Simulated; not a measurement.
# TlBr: photoexcited carriers and the lattice, part 2 of 3

What does a dense electron–hole plasma do to the lattice of TlBr? The cell was relaxed beforehand at this level; its volume lies 11.3 % under that of the starting entry.

DFT LDA, scalar-relativistic, plane waves, PAW.

So far. Step 3 (Ground state, excited electrons 0 e/cell): At this level the gap is 1.49 eV on the k-mesh of the self-consistent run, which can miss the band edges. The relaxed cell has a = 6.422 Å (conventional setting).

### Step 4. Phonons, excited electrons 0 e/cell

The force constants come from forces on displaced atoms.

Input file input.yaml:

```yaml
crystal:
  lattice:
    - [0.0, 3.2108040748, 3.2108040748]
    - [3.2108040748, 0.0, 3.2108040748]
    - [3.2108040748, 3.2108040748, 0.0]
  atoms:
    - { symbol: Tl, position: [0.0, 0.0, 0.0] }
    - { symbol: Br, position: [0.5, 0.5, 0.5] }
kpoints:
  mp_grid: { grid: [10, 10, 10] }
hamiltonian:
  xc: lda
scf:
  occupations: { method: fermi_dirac, width: 0.1 }
  n_extra_bands: 8
output:
  eigenvalues: true
phonons:
  method: fd
  supercell: [2, 2, 2]
  temperatures: { t_max: 1000, t_step: 50 }
  qpath:
    path:
      - [[0.0, 0.0, 0.0], [0.5, 0.0, 0.5], [0.625, 0.25, 0.625]]
      - [[0.375, 0.375, 0.75], [0.0, 0.0, 0.0], [0.5, 0.5, 0.5], [0.5, 0.25, 0.75], [0.5, 0.0, 0.5]]
    npoints: 10
```

Command:

```bash
dft run input.yaml --threads 4 --pin off --max-ram 8192MiB --backend cpu --events-out ev --progress --plain --runs-dir out
```

Numbers of over 12 decimals in the logs are rounded to 6 here.

Log:

```text
[...]
Crystal: 16 atoms, lattice volume = 529.616 Å³
Basis set: ecut = 420 eV, 10417 PW (Γ)
Bands: 144, of which v1, the nominal top of the filled ones, is band 80 counted from 1 (79 counted from 0)
Symmetry: 384 space group operations
k-points: 10 of 125
[...]
SCF iter   1: F=—  HF=-110735.113728 eV  |F-HF|=—  |Δ(HF+E_count)|=         —  Δρ=5.39e-8  dr2=2.43e-11  ethr=1.00e-12  ⟨swp⟩=3.0  Hψ=3349  notcnv=0  defer=73
[...]
SCF iter   2: F=-110735.113728 eV  HF=-110735.113728 eV  |F-HF|=4.37e-11  |Δ(HF+E_count)|=  4.37e-11  Δρ=2.70e-8  dr2=4.86e-12  ethr=1.00e-12  ⟨swp⟩=7.2  Hψ=4586  notcnv=0
SCF 1 converged in 2 iterations: F = -110735.113728 eV  dr2 = 4.86e-12
[...]
Crystal: 2 atoms, lattice volume = 66.202 Å³
Basis set: ecut = 420 eV, 1291 PW (Γ), exchange–correlation on 64×64×64 points (8 copies of the dense FFT grid, shifted against one another)
Bands: 18, of which v1, the nominal top of the filled ones, is band 10 counted from 1 (9 counted from 0)
Symmetry: 48 space group operations
k-points: 47 of 1000
[...]
SCF iter   3: F=-13841.889215 eV  HF=-13841.889215 eV  |F-HF|=3.46e-11  |Δ(HF+E_count)|=  6.37e-11  Δρ=3.59e-7  dr2=4.36e-11  ethr=1.00e-12  ⟨swp⟩=1.0  Hψ=2277  notcnv=0
SCF 2 converged in 3 iterations: F = -13841.889215 eV  dr2 = 4.36e-11
[...]
k-points: 102 of 1000 (irreducible under 8 space group operations, time reversal used)
[...]
SCF iter   3: F=-13841.889214 eV  HF=-13841.889214 eV  |F-HF|=3.64e-12  |Δ(HF+E_count)|=  2.18e-11  Δρ=3.17e-7  dr2=2.42e-11  ethr=1.00e-12  ⟨swp⟩=1.0  Hψ=3751  notcnv=0
SCF 3 converged in 3 iterations: F = -13841.889214 eV  dr2 = 2.42e-11
NSCF: frozen V_eff on 2 k-points
DFPT response loops at Γ: preconditioner auto → none (the input reference at scf.mixing.eps_inf says where Resta's filter doesn't serve); β = 0.50; Broyden in place of MSR1
── the response to a field inside a basis, on 10×10×10 k-points: an SCF that follows is theirs, and a resumed run solves both again ──
Bands: 11, of which v1, the nominal top of the filled ones, is band 10 counted from 1 (9 counted from 0)
k-points: 110 of 1000 (irreducible under 12 space group operations)
[...]
Eigensolver: Dense (110 Hₖ)
SCF iter   1: F=—  HF=-13841.887947 eV  |F-HF|=—  |Δ(HF+E_count)|=         —  Δρ=4.69e-5  dr2=3.42e-7  ethr=1.00e-1
[...]
SCF iter   2: F=-13841.887947 eV  HF=-13841.887947 eV  |F-HF|=1.36e-7  |Δ(HF+E_count)|=   3.38e-7  Δρ=2.23e-5  dr2=7.67e-8  ethr=1.71e-9
SCF 1 converged in 2 iterations: F = -13841.887947 eV  dr2 = 7.67e-8
[...]
Symmetry: 8 space group operations
k-points: 18 of 125 (time reversal used)
[...]
SCF iter   7: F=-110735.113723 eV  HF=-110735.113723 eV  |F-HF|=2.91e-11  |Δ(HF+E_count)|=  1.46e-11  Δρ=1.65e-8  dr2=1.67e-12  ethr=1.00e-12  ⟨swp⟩=6.0  Hψ=8533  notcnv=0
SCF 2 converged in 7 iterations: F = -110735.113723 eV  dr2 = 1.67e-12
[...]
SCF iter   7: F=-110735.113723 eV  HF=-110735.113723 eV  |F-HF|=4.37e-11  |Δ(HF+E_count)|=    0.00e0  Δρ=8.04e-9  dr2=4.02e-13  ethr=1.00e-12  ⟨swp⟩=5.0  Hψ=8157  notcnv=0
SCF 3 converged in 7 iterations: F = -110735.113723 eV  dr2 = 4.02e-13
[...]
SCF converged after 2 iterations
Free energy (F): -110735.113728 eV
[...]
Internal energy: -110735.113620 eV  (E = F + TS)
E sigma→0 (E₀):  -110735.113674 eV
Entropy (-TS):   -0.000108 eV (-0.007 meV/atom)
Fermi energy:    5.653759 eV
[...]
--- Band table (eV; the first three rows and the last of 10) ---
  k-point 0: bands = [... 76 lower, 4.8963, 4.8963, 4.8963, 4.8963, 6.3862, 6.3862, 6.3862, 6.3862, ... 60 higher]
  k-point 1: bands = [... 76 lower, 4.5592, 4.5592, 4.5592, 4.6081, 6.7606, 6.7606, 6.7606, 6.7864, ... 60 higher]
  k-point 2: bands = [... 76 lower, 3.8211, 3.8211, 3.8211, 4.0543, 7.6523, 7.6523, 7.6523, 7.6755, ... 60 higher]
  k-point 9: bands = [... 76 lower, 3.9963, 3.9963, 4.0424, 4.0424, 7.5989, 7.5989, 7.6612, 7.6612, ... 60 higher]
--- Phonons: 2 displaced members + reference (amplitude 0.0025 Å, Σ member SCF iterations 14) ---
  symmetry images taken by strict's conditions (phonons.symmetry_images: auto; settled by no image being taken that strict refuses); asymmetry of the core-correction force 9.0e-14 eV/Å at the most on a site, 7.1e-13 eV/Å summed over every site of the supercell
  ASR residual: 1.705e-4 → 0.000e0 eV/Å²; symmetrization residual: 4.378e-5 eV/Å²
  largest component of a force at the reference: 6.7e-28 eV/Å
  ASR residual per site (eV/Å²): 1.71e-4 2.09e-5
  Γ frequencies (cm⁻¹): 0.00 0.00 0.00 67.55 67.55 67.55
  Unit cell's response to a homogeneous field: 3 representative field directions (Σ response iterations 15)
  ε∞ (high-frequency dielectric tensor):
        6.016598     0.000000     0.000000
        0.000000     6.016598    -0.000000
        0.000000    -0.000000     6.016598
  ε⁰ (static dielectric tensor): not given — the deck does not say what the cell's rigid motions are, and on a molecule in a box or a wire the rigid rotations would enter the sum over the modes at Γ. For a crystal or a slab, whose only rigid motions are the translations, set phonons.rigid_motions: translations.
  Born effective charges Z* (e; rows j = field, columns β = displacement):
    site 0:
         1.99112    0.00000   -0.00000
        -0.00000    1.99112   -0.00000
        -0.00000    0.00000    1.99112
    site 1:
        -1.99112   -0.00000    0.00000
         0.00000   -1.99112    0.00000
         0.00000   -0.00000   -1.99112
  Z* charge neutrality: 1.009e-3 e pre-enforcement
  solved inside a basis spanned on the 10×10×10 k-mesh, on 10×10×10 k-points, its susceptibility summed on 14×14×14: ε∞ is read to err by 1.7e-2, Z* by 1.4e-2 e; Z* is corrected for what the basis lacks
  optical modes at Γ without the LO–TO term, one row a degenerate level:
      ω (cm⁻¹)  modes    IR ((D/Å)²/amu)
         67.55      3             4.7766
  optical modes at Γ + LO–TO along q̂ = [1.0000, 0.0000, 0.0000]:
      ω (cm⁻¹)  modes    IR ((D/Å)²/amu)
         67.55      2             3.1844
        114.41      1             1.5922
  optical modes at Γ + LO–TO along q̂ = [0.0000, 1.0000, 0.0000]:
      ω (cm⁻¹)  modes    IR ((D/Å)²/amu)
         67.55      2             3.1844
        114.41      1             1.5922
  optical modes at Γ + LO–TO along q̂ = [0.0000, 0.0000, 1.0000]:
      ω (cm⁻¹)  modes    IR ((D/Å)²/amu)
         67.55      2             3.1844
        114.41      1             1.5922
  density of states and harmonic sums: on the 18×18×18 q-mesh, interpolated from the force constants of a 2×2×2 supercell (with the dipole–dipole term)
  largest difference from the sums on the solved wave vectors: F 3.74e-2 eV, S 6.97e-5 and C_V 3.23e-5 eV/K
  zero-point energy: 0.022256 eV/cell   skipped modes (ω ≤ 0): 3   left out of the sums: 8.57e-5 of the cell's modes: C_V's classical limit lies that fraction below 3 k_B per atom; for a crystal, a wire or a layer, F and S can be off by more, and a phonons.interpolated_qmesh denser along its periods is the remedy for the sampling
```

It took 63 s on 4 threads of Arm Neoverse V2, shared host; peak memory 2.6 GiB.

This step gave:

```yaml
free_energy: -110735.1137 eV
supercell_atoms: 16
gamma_frequencies: 0, 0, 0, 67.55, 67.55, 67.55 cm⁻¹ (negative: imaginary), no LO-TO term
eps_static_absent: rigid_motions_undeclared
lowest_on_path: 0 cm⁻¹
zero_point_energy: 0.02226 eV/cell
point_group: m-3m
unstable_on_mesh: no
share_imaginary: 0
highest_frequency: 114.1 cm⁻¹
mean_frequency: 59.8 cm⁻¹
debye_temperature_moment2: 120 K, from the second moment of the spectrum
log_mean_frequency: 54.6 cm⁻¹
```

LO-TO term included. Phonon branches along the path, in cm⁻¹:

```csv
point,branch 1,branch 2,branch 3,branch 4,branch 5,branch 6
Γ,0,0,0,68,68,114
X,14,14,20,64,67,67
U,28,32,45,71,73,76
jump to K,28,32,45,71,73,76
Γ,0,0,0,68,68,114
L,39,39,68,87,87,105
W,30,30,45,71,74,74
X,14,14,20,64,67,67
```

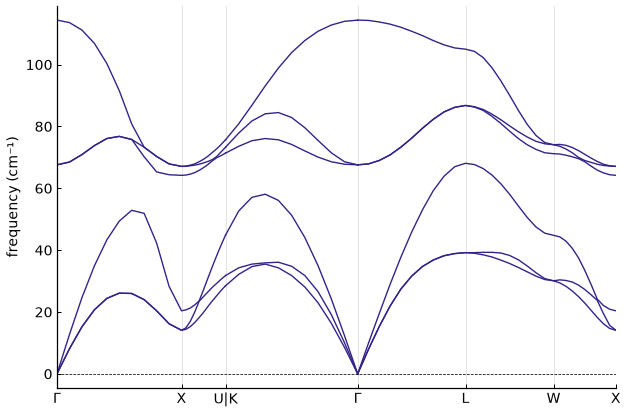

Phonon branches along the path.

The phonon density of states has structure finer than the step of the table below, so its rows give means over 10 cm⁻¹, whole bins alone (the curve runs from 0.5 to 114 cm⁻¹). Peaks (cm⁻¹: height): 36.5: 0.222, 52.5: 0.0732, 74.5: 0.212.

Tetrahedra on 18 18 18, mean over bins of 1 cm⁻¹. Table of phonon density of states by wavenumber; means over each step:

| wavenumber (cm⁻¹) | phonon density of states (1/cm⁻¹/cell) |
| --- | --- |
| 10 | 0.00132 |
| 20 | 0.0180 |
| 30 | 0.112 |
| 40 | 0.0914 |
| 50 | 0.0446 |
| 60 | 0.0315 |
| 70 | 0.0929 |
| 80 | 0.141 |
| 90 | 0.0284 |
| 100 | 0.0263 |

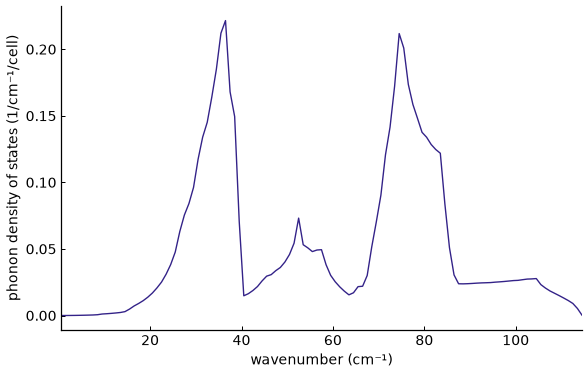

Phonon density of states against wavenumber.

### Step 5. Self-consistent run, excited carriers

input.yaml, the sections that differ from step 4:

```yaml
scf:
  occupations: { method: fermi_dirac, width: 0.1, conduction_electrons: 0.04 }
  n_extra_bands: 8
output:
  forces: true
  stress: true
  eigenvalues: true
  populations: true
# crystal, kpoints, hamiltonian: as in step 4
# phonons: removed
```

Log:

```text
[...]
Crystal: 2 atoms, lattice volume = 66.202 Å³
Basis set: ecut = 420 eV, 1291 PW (Γ)
Bands: 19, of which v1, the nominal top of the filled ones, is band 10 counted from 1 (9 counted from 0)
Symmetry: 48 space group operations
[...]
k-points: 47 of 1000
[...]
k-point 1: bands = [... 6 lower, 0.0652, 2.6799, 2.6799, 2.8961, 10.1755, 10.6592, 10.6592, 12.4744, ... 5 higher]
  k-point 2: bands = [... 6 lower, -0.3425, 2.7358, 2.7358, 3.4268, 8.8365, 9.8979, 9.8979, 12.3533, ... 5 higher]
  k-point 46: bands = [... 6 lower, -0.0964, 1.2976, 1.6162, 3.5817, 8.6188, 9.6741, 9.7845, 12.8643, ... 5 higher]
--- Löwdin populations: 2 sites ---
  site symbol       q [e]
     0     Tl     12.9085
     1     Br      7.0640
  spilling = 0.001373 (of n_electrons = 20.000000)
[key lines of the parts left out:]
SCF converged after 7 iterations
Free energy (F): -13841.821444 eV
Fermi energy:    5.665846 (holes 4.671042, electrons 6.660649) eV
P = ⅓ Tr σ = -0.3104 GPa (-3.104 kbar)
```

It took 0.98 s on 4 threads; peak memory 0.34 GiB.

### Step 6. Phonons, excited electrons 0.04 e/cell

input.yaml, the sections that differ from step 5:

```yaml
output:
  eigenvalues: true
phonons:
  method: fd
  supercell: [2, 2, 2]
  temperatures: { t_max: 1000, t_step: 50 }
  qpath:
    path:
      - [[0.0, 0.0, 0.0], [0.5, 0.0, 0.5], [0.625, 0.25, 0.625]]
      - [[0.375, 0.375, 0.75], [0.0, 0.0, 0.0], [0.5, 0.5, 0.5], [0.5, 0.25, 0.75], [0.5, 0.0, 0.5]]
    npoints: 10
# crystal, kpoints, hamiltonian, scf: as in step 5
```

Log:

```text
[...]
Crystal: 2 atoms, lattice volume = 66.202 Å³
Basis set: ecut = 420 eV, 1291 PW (Γ)
Bands: 19, of which v1, the nominal top of the filled ones, is band 10 counted from 1 (9 counted from 0)
Symmetry: 48 space group operations
k-points: 47 of 1000
[...]
SCF iter   1: F=—  HF=-13842.257046 eV  |F-HF|=—  |Δ(HF+E_count)|=         —  Δρ=2.86e-2  dr2=1.16e0  ethr=3.10e-3  ⟨swp⟩=6.2  Hψ=4782  notcnv=0  defer=21
[...]
k-point 2: bands = [... 6 lower, -9.5108, -9.5108, -5.3750, -5.3750, -5.3645, -5.3645, -5.3645, -5.3574, ... 138 higher]
  k-point 9: bands = [... 6 lower, -9.5056, -9.5036, -5.3693, -5.3693, -5.3681, -5.3681, -5.3629, -5.3564, ... 138 higher]
[...]
ASR residual: 2.182e-4 → 0.000e0 eV/Å²; symmetrization residual: 4.308e-5 eV/Å²
  largest component of a force at the reference: 8.8e-29 eV/Å
  ASR residual per site (eV/Å²): 2.18e-4 1.80e-4
  Γ frequencies (cm⁻¹): 0.00 0.00 0.00 70.17 70.17 70.17
[...]
[key lines of the parts left out:]
SCF converged after 2 iterations
Free energy (F): -110734.571552 eV
Fermi energy:    5.665842 (holes 4.671035, electrons 6.660648) eV
```

Wall time 51 s (4 threads); peak memory 2.5 GiB.

No LO-TO term. The phonon branches at the labelled points (cm⁻¹):

| point | branch 1 | branch 2 | branch 3 | branch 4 | branch 5 | branch 6 |
| --- | --- | --- | --- | --- | --- | --- |
| Γ | 0 | 0 | 0 | 70 | 70 | 70 |
| X | 16 | 16 | 28 | 67 | 69 | 69 |
| U | 30 | 36 | 44 | 71 | 76 | 77 |
| jump to K | 30 | 36 | 44 | 71 | 76 | 77 |
| Γ | 0 | 0 | 0 | 70 | 70 | 70 |
| L | 39 | 39 | 67 | 86 | 86 | 101 |
| W | 34 | 34 | 44 | 70 | 77 | 77 |
| X | 16 | 16 | 28 | 67 | 69 | 69 |

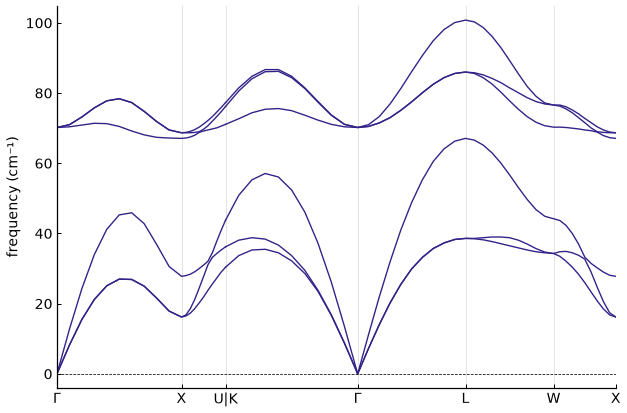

Phonon branches along the path.

The highest branch reaches 101 cm⁻¹ on this path, at L. No branch goes imaginary on this path.

### Step 7. Self-consistent run, excited carriers

input.yaml, the sections that differ from step 6:

```yaml
scf:
  occupations: { method: fermi_dirac, width: 0.1, conduction_electrons: 0.12 }
  n_extra_bands: 8
output:
  forces: true
  stress: true
  eigenvalues: true
  populations: true
# crystal, kpoints, hamiltonian: as in step 6
# phonons: removed
```

Log:

```text
[...]
Crystal: 2 atoms, lattice volume = 66.202 Å³
Basis set: ecut = 420 eV, 1291 PW (Γ)
Bands: 19, of which v1, the nominal top of the filled ones, is band 10 counted from 1 (9 counted from 0)
Symmetry: 48 space group operations
[...]
k-points: 47 of 1000
[...]
k-point 1: bands = [... 6 lower, 0.0464, 2.6212, 2.6212, 2.8406, 10.1622, 10.6470, 10.6470, 12.4588, ... 5 higher]
  k-point 2: bands = [... 6 lower, -0.3639, 2.6768, 2.6768, 3.3761, 8.8216, 9.8853, 9.8853, 12.3373, ... 5 higher]
  k-point 46: bands = [... 6 lower, -0.1145, 1.2532, 1.5689, 3.5311, 8.6049, 9.6464, 9.7517, 12.8482, ... 5 higher]
--- Löwdin populations: 2 sites ---
  site symbol       q [e]
     0     Tl     12.9287
     1     Br      7.0420
  spilling = 0.001461 (of n_electrons = 20.000000)
[key lines of the parts left out:]
SCF converged after 8 iterations
Free energy (F): -13841.641570 eV
Fermi energy:    5.669367 (holes 4.429409, electrons 6.909325) eV
P = ⅓ Tr σ = -0.8261 GPa (-8.261 kbar)
```

Wall time 0.94 s (4 threads); peak memory 0.34 GiB; 3.2 s of CPU time.

### Step 8. Phonons, excited electrons 0.12 e/cell

input.yaml, the sections that differ from step 7:

```yaml
output:
  eigenvalues: true
phonons:
  method: fd
  supercell: [2, 2, 2]
  temperatures: { t_max: 1000, t_step: 50 }
  qpath:
    path:
      - [[0.0, 0.0, 0.0], [0.5, 0.0, 0.5], [0.625, 0.25, 0.625]]
      - [[0.375, 0.375, 0.75], [0.0, 0.0, 0.0], [0.5, 0.5, 0.5], [0.5, 0.25, 0.75], [0.5, 0.0, 0.5]]
    npoints: 10
# crystal, kpoints, hamiltonian, scf: as in step 7
```

Log:

```text
[...]
Crystal: 2 atoms, lattice volume = 66.202 Å³
Basis set: ecut = 420 eV, 1291 PW (Γ)
Bands: 19, of which v1, the nominal top of the filled ones, is band 10 counted from 1 (9 counted from 0)
Symmetry: 48 space group operations
k-points: 47 of 1000
[...]
SCF iter   1: F=—  HF=-13842.105254 eV  |F-HF|=—  |Δ(HF+E_count)|=         —  Δρ=2.94e-2  dr2=1.25e0  ethr=3.10e-3  ⟨swp⟩=6.2  Hψ=4782  notcnv=0  defer=21
[...]
k-point 2: bands = [... 6 lower, -9.5862, -9.5862, -5.3992, -5.3992, -5.3888, -5.3888, -5.3888, -5.3815, ... 138 higher]
  k-point 9: bands = [... 6 lower, -9.5811, -9.5790, -5.3937, -5.3937, -5.3925, -5.3925, -5.3874, -5.3808, ... 138 higher]
[...]
ASR residual: 3.733e-4 → 0.000e0 eV/Å²; symmetrization residual: 2.397e-5 eV/Å²
  largest component of a force at the reference: 1.5e-28 eV/Å
  ASR residual per site (eV/Å²): 3.73e-4 2.40e-4
  Γ frequencies (cm⁻¹): 0.00 0.00 0.00 73.28 73.28 73.28
[...]
[key lines of the parts left out:]
SCF converged after 2 iterations
Free energy (F): -110733.132559 eV
Fermi energy:    5.669392 (holes 4.429443, electrons 6.909341) eV
```

Wall time 51 s (4 threads); peak memory 2.5 GiB.

(Continued in part 3 of 3.)

[Launcher and loader lines and one remark on files are left out of these logs.]

[Logs are printed without paths, hosts, clocks, repeated set-up lines and the standing remarks that a program may print on its own settings, such as how far it seeks lower states.]

[Hosts, paths, dates, database ids (printed as entryN), source tags and the programs' standing remarks are cut or masked in the printed files.]
